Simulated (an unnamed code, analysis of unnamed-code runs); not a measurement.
## MgO (Fm-3m):V_O (F centre), thermodynamic levels from a 64-atom cell

Aim: at which Fermi levels does V_O (F centre) in MgO (Fm-3m) change its charge? The model is a cell of 64 host atoms with 1 O taken out.

Method: place-levels on PBEsol runs: charge-transition levels and formation energies with image-charge correction and potential alignment at the atomic sites, in the unnamed code.

**Measured values to reproduce.**

For MgO, rocksalt (bulk crystal), “Electronic structure of alkaline earth and post-transition metal oxides” (2009, arxiv:0908.1581) quotes earlier work: band gap (literature experimental gap) 7.83 eV [Literature value based on experiment; other listed experimental values range from 7.7 to …].

## (1) Starting point

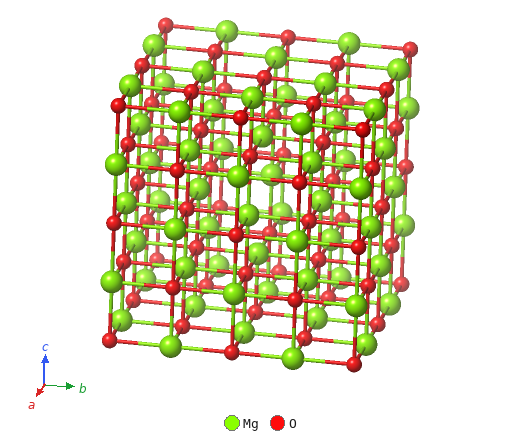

Start, viewed slightly off an axis; magnesium green, oxygen red. Some periodic images of atoms are drawn too.

The cell holds 63 atoms: 32 Mg and 31 O. Its edges and angles: a = 8.429 Å, b = 8.429 Å, c = 8.429 Å, α = 90.0°, β = 90.0°, γ = 90.0°. It derives from MgO (space group Fm-3m). Nearest the centre at fractional (0.250, 0.500, 0.500): Mg12 at 2.11 Å, Mg19 at 2.11 Å, Mg25 at 2.11 Å, Mg56 at 2.11 Å, Mg28 at 2.11 Å, Mg27 at 2.11 Å, O14 at 2.98 Å, O8 at 2.98 Å.

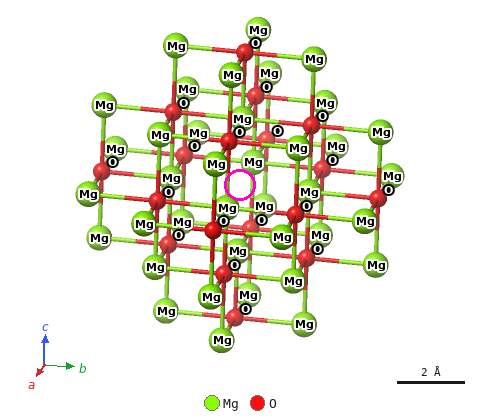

The atoms within 5 Å of the centre. A ring marks the centre wherever it is empty.

Coordinates:

```xyz
63
Lattice="8.4288 0.0000 0.0000 0.0000 8.4288 0.0000 0.0000 0.0000 8.4288" Properties=species:S:1:pos:R:3 pbc="T T T"
Mg    0.0000    0.0000    0.0000
Mg    0.0000    2.1072    2.1072
Mg    2.1072    0.0000    2.1072
Mg    2.1072    2.1072    0.0000
O     0.0000    0.0000    2.1072
O     0.0000    2.1072    0.0000
O     2.1072    0.0000    0.0000
O     2.1072    2.1072    2.1072
Mg    0.0000    0.0000    4.2144
Mg    0.0000    2.1072    6.3216
Mg    2.1072    0.0000    6.3216
Mg    2.1072    2.1072    4.2144
O     0.0000    0.0000    6.3216
O     0.0000    2.1072    4.2144
O     2.1072    0.0000    4.2144
O     2.1072    2.1072    6.3216
Mg    0.0000    4.2144    0.0000
Mg    0.0000    6.3216    2.1072
Mg    2.1072    4.2144    2.1072
Mg    2.1072    6.3216    0.0000
O     0.0000    4.2144    2.1072
O     0.0000    6.3216    0.0000
O     2.1072    4.2144    0.0000
O     2.1072    6.3216    2.1072
Mg    0.0000    4.2144    4.2144
Mg    0.0000    6.3216    6.3216
Mg    2.1072    4.2144    6.3216
Mg    2.1072    6.3216    4.2144
O     0.0000    4.2144    6.3216
O     0.0000    6.3216    4.2144
O     2.1072    6.3216    6.3216
Mg    4.2144    0.0000    0.0000
Mg    4.2144    2.1072    2.1072
Mg    6.3216    0.0000    2.1072
Mg    6.3216    2.1072    0.0000
O     4.2144    0.0000    2.1072
O     4.2144    2.1072    0.0000
O     6.3216    0.0000    0.0000
O     6.3216    2.1072    2.1072
Mg    4.2144    0.0000    4.2144
Mg    4.2144    2.1072    6.3216
Mg    6.3216    0.0000    6.3216
Mg    6.3216    2.1072    4.2144
O     4.2144    0.0000    6.3216
O     4.2144    2.1072    4.2144
O     6.3216    0.0000    4.2144
O     6.3216    2.1072    6.3216
Mg    4.2144    4.2144    0.0000
Mg    4.2144    6.3216    2.1072
Mg    6.3216    4.2144    2.1072
Mg    6.3216    6.3216    0.0000
O     4.2144    4.2144    2.1072
O     4.2144    6.3216    0.0000
O     6.3216    4.2144    0.0000
O     6.3216    6.3216    2.1072
Mg    4.2144    4.2144    4.2144
Mg    4.2144    6.3216    6.3216
Mg    6.3216    4.2144    6.3216
Mg    6.3216    6.3216    4.2144
O     4.2144    4.2144    6.3216
O     4.2144    6.3216    4.2144
O     6.3216    4.2144    4.2144
O     6.3216    6.3216    6.3216
```

Known beforehand: the electronic dielectric constant, 3.25, and the static one, 10.37, from a response run on this crystal (DFPT, PBEsol) at that run's own cell.

The cell's shortest repeat is 8.4 Å.

## (2) Charge states

Levels follow from differences of total energies between charge states, each relaxed by itself.

Random displacements of about 0.05 Å break the site symmetry at the start, so that the relaxation can reach a distorted minimum if there is one. Forces are taken at the zone centre alone. The cell holds 1 electron fewer than the neutral one, with a uniform background that keeps it neutral on the whole. The electron count is odd, so at least one spin is unpaired; this run locks the moment at 1 μB.

The sampling was tested on the host first: at the k-points planned (1x1x1 Gamma-centred) its energy lies 0.010 eV an atom from the dense-mesh value, under the bound of 0.02 eV set for this test; that bounds the host's error, not the defect's.

One of the inputs; charge, spin and start change from state to state.

File qp1_M1.relax_smeared/input.yaml:

```yaml
crystal:
  lattice:
    - [4.2144038, 0.0, 0.0]
    - [0.0, 4.2144038, 0.0]
    - [0.0, 0.0, 4.2144038]
  atoms:
    - { symbol: Mg, position: [0.0, 0.0, 0.0] }
    - { symbol: Mg, position: [0.0, 0.5, 0.5] }
    - { symbol: Mg, position: [0.5, 0.0, 0.5] }
    - { symbol: Mg, position: [0.5, 0.5, 0.0] }
    - { symbol: O, position: [0.0, 0.0, 0.5] }
    - { symbol: O, position: [0.0, 0.5, 0.0] }
    - { symbol: O, position: [0.5, 0.0, 0.0] }
    - { symbol: O, position: [0.5, 0.5, 0.5] }
  supercell: [2, 2, 2]
  defects: [{ vacancy: 30 }]
total_charge: 1
basis:
  ecutwfc: 420
  xc_grid: 2
hamiltonian:
  xc: pbesol
kpoints:
  mp_grid: { grid: [1, 1, 1] }
magnetization:
  spin_polarized: true
  initial_magnetization: 1
  spin_locking: { lock_magnetization: hard }
scf:
  occupations: { method: fermi_dirac, width: 0.01 }
  max_iter: 60
output:
  forces: true
  charged_corrections: { epsilon: 3.25, static_epsilon: 10.37 }
relax:
  f_tol: 0.01
  max_steps: 80
  random_displacement: { amplitude: 0.05, seed: 7 }
checkpoint:
  write: "../qp1_M1.relax_smeared.run"
  compress: false
  write_wavefunctions: true
  write_every: 100000
```

Command:

```sh
> dft run input.yaml --threads 4 --pin off --max-ram 7536MiB --backend cpu --events-out ev --progress --plain --runs-dir out
```

The run of this state that the levels use, under PBEsol:

File qp1_M1.point/input.yaml:

```yaml
crystal:
  checkpoint: "../qp1_M1.relax_smeared.run"
  host: checkpoint
total_charge: 1
basis:
  ecutwfc: 420
  xc_grid: 2
hamiltonian:
  xc: pbesol
kpoints:
  mp_grid: { grid: [1, 1, 1] }
magnetization:
  spin_polarized: true
  initial_magnetization: 1
  spin_locking: { lock_magnetization: hard }
scf:
  occupations: { method: fermi_dirac, width: 0.01 }
  max_iter: 60
output:
  forces: true
  eigenvalues: true
  charged_corrections:
    epsilon: 3.25
    static_epsilon: 10.37
    defect_position: [0.25, 0.5, 0.5]
  eigenstates: { localisation: true }
  populations: true
  efg: {}
  band_densities: [{ bands: [v1, v1] }, { bands: [c1, c1] }]
  write_density: true
  write_potential: true
  volumetric_format: npy
  elf: true
checkpoint:
  read: "../qp1_M1.relax_smeared.run"
  write: "../qp1_M1.point.run"
  compress: false
  write_wavefunctions: false
  write_every: 100000
```

Relaxations under PBEsol at the zone centre alone; times on 4 threads of AMD EPYC 7B13 (Zen 3), shared host:

```tsv
charge	moment (μB)	occupations	outcome	steps	largest displacement against the far atoms (Å)	time
+1	1	fermi-dirac	converged	5	0.10	25 s
0	0	fermi-dirac	converged	5	0.02	14 s
```

Single points under PBEsol at the zone centre alone; times on 4 threads of AMD EPYC 7B13 (Zen 3), shared host:

```tsv
charge	moment (μB)	occupations	outcome	time
+1	1	fermi-dirac	converged	9.1 s
0	0	fermi-dirac	converged	5.3 s
```

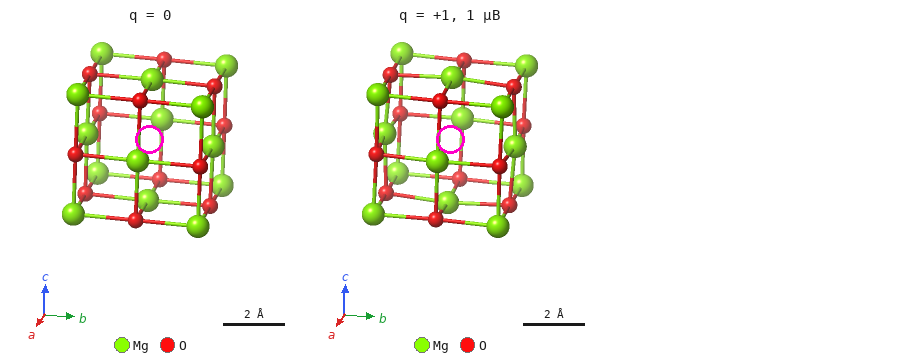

The structures near the centre after relaxation with PBEsol, by charge. A ring marks the centre wherever it is empty.

Distances (Å) from the ideal centre to the nearest atoms after relaxation with PBEsol:

```tsv
charge	moment (μB)	1.	2.	3.	4.	5.	6.
0	0	Mg 2.13	Mg 2.13	Mg 2.13	Mg 2.14	Mg 2.14	Mg 2.14
+1	1	Mg 2.20	Mg 2.20	Mg 2.20	Mg 2.21	Mg 2.21	Mg 2.21
```

## (3) Levels against the band edges, PBEsol

A charged cell interacts with its images and the background, and its potential has another zero than the host's. place-levels removes the first by a point-charge model, screened by the static dielectric constant since the ions have relaxed around the charge, and the second by comparing potentials at atoms far from the defect.

The host is a run of the defect-free crystal in the same cutoffs, grids and k-points, so that basis and sampling errors cancel in part in the differences. The host is run in a cell of 8 atoms on a matching mesh. Its band edges are searched through the zone by a band path, so the gap is smaller than, or equal to, that on the mesh. Chemical potentials are energies per atom of O (O2 molecule), run with the same functional and cutoff.

File levels.point.yaml:

```yaml
host:
  run: host.point.run
states: [qp1_M1.point.run, q0.point.run]
geometry_from:
  qp1_M1.point.run: qp1_M1.relax_smeared.run
  q0.point.run: q0.relax_smeared.run
chemical_potentials:
  O:
    energy: -558.282649
    dataset: "<sha256 of the dataset>"
epsilon: 3.25
static_epsilon: 10.37
vertical:
  - { from: qp1_M1.point.run, to: qp1_M1.point_neutral.run }
```

Command:

```sh
> dft place-levels levels.point.yaml -- --threads 4 --pin off --max-ram 7536MiB
```

Numbers of over 12 decimals in the logs are rounded to 6 here.

The log of the run:

```text
[... repeated set-up lines and file paths are left out, and long positions are rounded to six places ...]
(+1/0) 2.339 eV above the valence edge, 2.268 eV under the conduction edge
formation energy of charge +1: +4.025 eV with the Fermi level at the valence edge
formation energy of charge 0: +6.364 eV with the Fermi level at the valence edge
vertical +1 to 0: no energy, since no alignment is typed
  the change from vertical[0].from (qp1_M1.point.run) to vertical[0].to (qp1_M1.point_neutral.run): by its potential at epsilon 3.25 it stands at 0.251 0.499 0.500, with an rms radius of about 2.5 Å (1.4 1.4 1.4 Å across the planes of the cell's vectors); [...]
  edges by pbesol, gap 4.607 eV; the host is sampled to repeats of 8.43 Å
  the defect's cells are sampled to repeats of 8.43 Å, like sampling
  charge +1: -78672.9631 eV with its correction of +0.078 eV, at epsilon 10.37, aligned at sites: -0.1561 eV, mean over 37 atomic sites at or beyond 4.21 Å from the defect at [0.2500, 0.5000, 0.5000], with +0.000000 for the charge's moments and without [...]
  charge 0: +0.000 eV for its dipole among its images, +0.000 omitted
  of states[0] (qp1_M1.point.run): its only k-point is the zone centre, where a defect's energies can be off by tenths of an eV or more: see "From the zone centre to a mesh" in the quickstart; stability_check_not_made
  of states[1] (q0.point.run): its only k-point is the zone centre, where a defect's energies can be off by tenths of an eV or more: see "From the zone centre to a mesh" in the quickstart
  of vertical[0].from (qp1_M1.point.run): its only k-point is the zone centre, where a defect's energies can be off by tenths of an eV or more: see "From the zone centre to a mesh" in the quickstart; stability_check_not_made
  of vertical[0].to (qp1_M1.point_neutral.run): its only k-point is the zone centre, where a defect's energies can be off by tenths of an eV or more: see "From the zone centre to a mesh" in the quickstart
```

The job ended after 0.25 s (4 threads of AMD EPYC 7B13 (Zen 3), shared host).

Levels between the charges placed, in eV above the valence top:

```tsv
	gap (eV)	(+1/0)
PBEsol	4.61	2.34
```

Corrections by state:

```tsv
charge	moment (μB)	image terms and alignment (eV)	band filling (eV)	ε used	over the lowest of its charge, as the program ranks them, band filling apart (eV)
+1	1.0	0.078	-	10.37	0.000
0	0.0	0.000	-	-	0.000
```

The charged structures listed were also run neutral, and place-levels reads from each pair, by the potential or the spins, how wide the charge is by which they differ; that can be the carrier of either run.

```tsv
charge	rms radius (Å)	spread where it is widest against the cell (Å)	wide from (Å)	reading
+1	2.5	1.43	1.46	narrow
```

The neutral runs of these pairs need not share the spin of the lowest neutral state, and very wide values only mean spread over the cell.

From the program's caveats on the states, each cut to its opening words:

- charge +1 (1 μB), 0: its only k-point is the zone centre, where a defect's energies can be off by tenths of an eV or more
- charge +1 (1 μB): flagged: stability check not made

The host's formation energy from the elements is -2.768 eV per atom; it sets how far the chemical potentials can move.

Limit set by the element alone; other compounds of these elements are not counted. Chemical potentials from the elements' reference states: Mg 0.00 eV, O -5.54 eV. Formation energy by charge state (Mg-rich; gap 4.61 eV):

```tsv
charge	at valence top (eV)	at conduction bottom (eV)	correction included (eV)
+1	-1.51	3.10	0.08
0	0.83	0.83	0.00
```

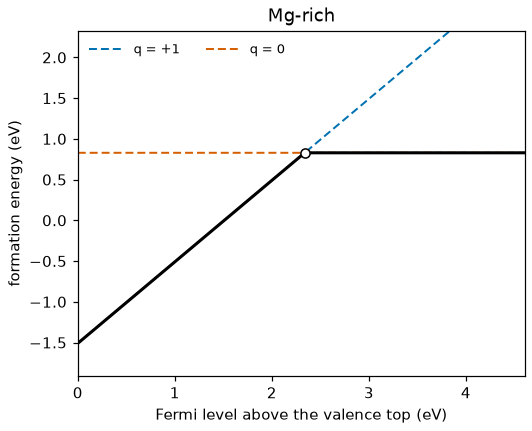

Formation energy against Fermi level; the thick line follows the lowest charge state and circles mark the transition levels.

Limit set by the element alone; other compounds of these elements are not counted. Chemical potentials from the elements' reference states: O 0.00 eV, Mg -5.54 eV. Formation energies (O-rich), with the Fermi level at the valence top and at the conduction bottom (gap 4.61 eV):

```tsv
charge	at valence top (eV)	at conduction bottom (eV)	correction included (eV)
+1	4.03	8.63	0.08
0	6.36	6.36	0.00
```

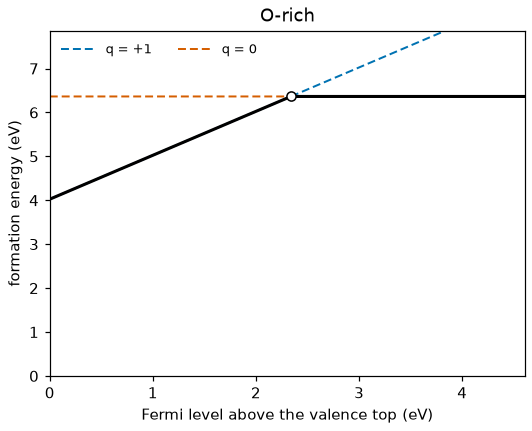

Formation energy against Fermi level; the thick line follows the lowest charge state and circles mark the transition levels.

The charge transition levels (eV, zero at the valence-band top of the host):

```tsv
	conduction bottom	valence top
V_O (F centre)	4.61	0.00
```

```tsv
	level	energy (eV)
V_O (F centre)	(+1/0)	2.34
```

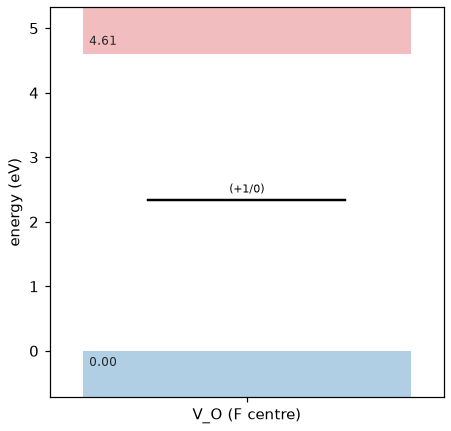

Charge transition levels. Shaded: valence and conduction bands.

## (4) Summary of results

| Property | Result |
| --- | --- |
| gap of the host | 4.61 eV (PBEsol) |
| level (plus 1/0) | 2.34 eV above the valence top |
| lowest of the charges placed, just above the valence top (0.02 eV) | +1 |
| lowest of the charges placed, just below the conduction bottom (0.02 eV) | 0 |
| lowest formation energy at mid-gap of the charges run, Mg-rich | 0.79 eV |
| lowest formation energy at mid-gap of the charges run, O-rich | 6.33 eV |

Of the charges placed (0 and +1), the lowest changes at 2.34 eV (+1/0) above the valence top, in a gap of 4.61 eV. Charges above +1 and below 0 were not placed, so these runs say nothing of levels that involve them. States placed: +1 at 1 μB; 0 at 0 μB. Other spin states or structures, where not listed, weren't placed. What this leaves open: sampling at the zone centre alone can move energies of charged and open-shell states by tenths of an eV or more in cells of this size; the images are only 8.4 Å apart; PBEsol makes the gap too small and tends to spread out bound carriers; where a gas molecule sets a chemical potential or the host's formation energy, its binding is uncorrected.

Calculation against experiment:

| quantity | measured | PBEsol |
| --- | --- | --- |
| band gap (least gap of the host) (eV) | 7.83 | 4.61 (-3.22 eV) |

Measured values from arxiv:0908.1581 (2009).

**Verdict.** The band gap is off by -3.22 eV: a clear miss. Local and semilocal functionals usually give gaps below the measured ones. Zero-point and thermal motion shift the measured gap.

[Logs are printed without paths, hosts, clocks, repeated set-up lines and the standing remarks that a program may print on its own settings, such as how far it seeks lower states.]

[Hosts, paths, dates, database ids (printed as entryN), source tags and the programs' standing remarks are cut or masked in the printed files.]

[Where a table of states has a column of steps, it counts the stored structures, which are thinned; the runs took as many ionic steps or more.]

[A defect's name tells the site on which it was built; relaxed atoms can leave that site.]

[For some hosts the program warned that the k-mesh of the response run may be too coarse for force constants and the static dielectric constant; such warnings are not shown here.]
